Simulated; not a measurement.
Consider Ti$_{3}$InC.

```
Ti In C
1.0
     4.35281    4.35281    0.00000
    -4.96879    4.96879    0.00000
     0.00000    0.00000    4.19892
Ti In C
6 2 2
Direct
  0.00000 0.50000 0.00000
  0.50000 0.00000 0.00000
  0.25000 0.75000 0.50000
  0.75000 0.25000 0.50000
  0.25000 0.25000 0.50000
  0.75000 0.75000 0.50000
  0.00000 0.00000 0.00000
  0.50000 0.50000 0.00000
  0.00000 0.50000 0.50000
  0.50000 0.00000 0.50000
```

Space group Cmmm; a structure from a database of computed crystals, not necessarily the ambient phase; changed on purpose from its base cell (engineering shear strain xy -0.1467, equal normal strain along x and y +0.1100); computed pressure about −19 GPa in this cell; computed without spin polarisation.

The calculation used an electronic-structure code, DFT PBEsol, scalar-relativistic, plane waves, PAW.

> What will maps of the valence pseudo-density and electron localisation function show?

Ti–C (2.10 Å): the density is about 0.58 e/Å³ at the midpoint; the ELF peaks at about 0.80 in the valence shell of C, 0.7 Å from its nucleus, and is about 0.25 at the midpoint.
Ti–In (3.08 Å): the density is about 0.18 e/Å³ at the midpoint; the ELF is about 0.40 at the midpoint.

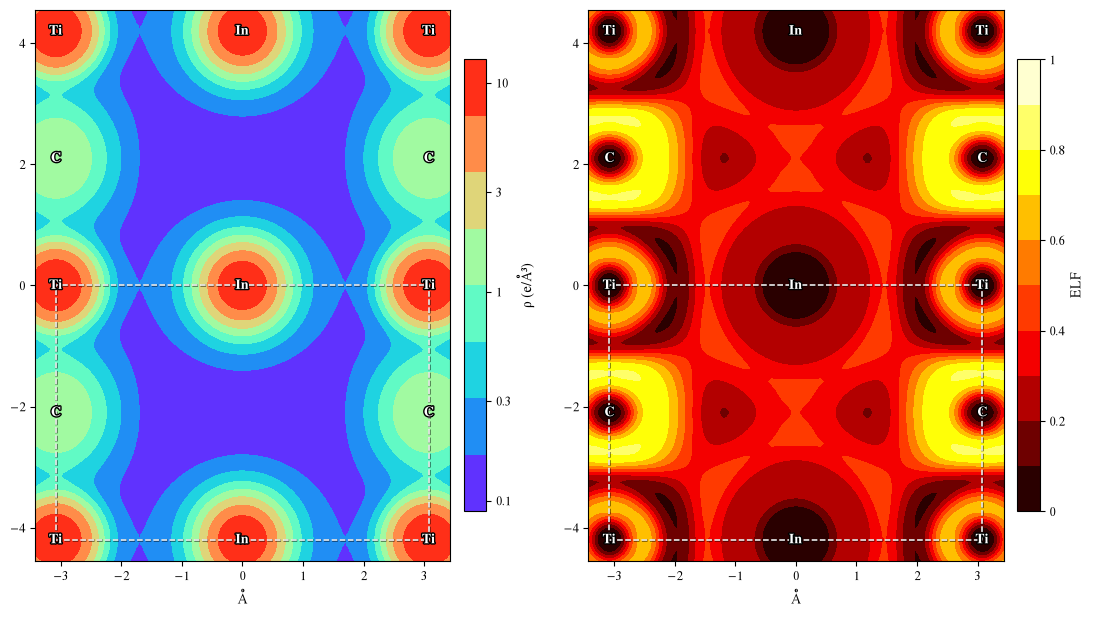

Computed valence pseudo-density and electron localisation function on the (010) plane of the conventional cell, in this order. 

Core electrons are frozen (PAW), and the valence fields are smoothed inside the atomic spheres.

Run time: the PBEsol single point behind this (5 atoms in its input) took 51 s of wall time on 2 threads of Arm Neoverse N1, with a peak memory of 0.75 GiB. Launch command: `dft run input.yaml --threads 2 --pin off --max-ram 4096MiB --backend cpu --events-out ev --progress --plain --runs-dir out`. The host was shared, so the time is rough. The program was a development build.
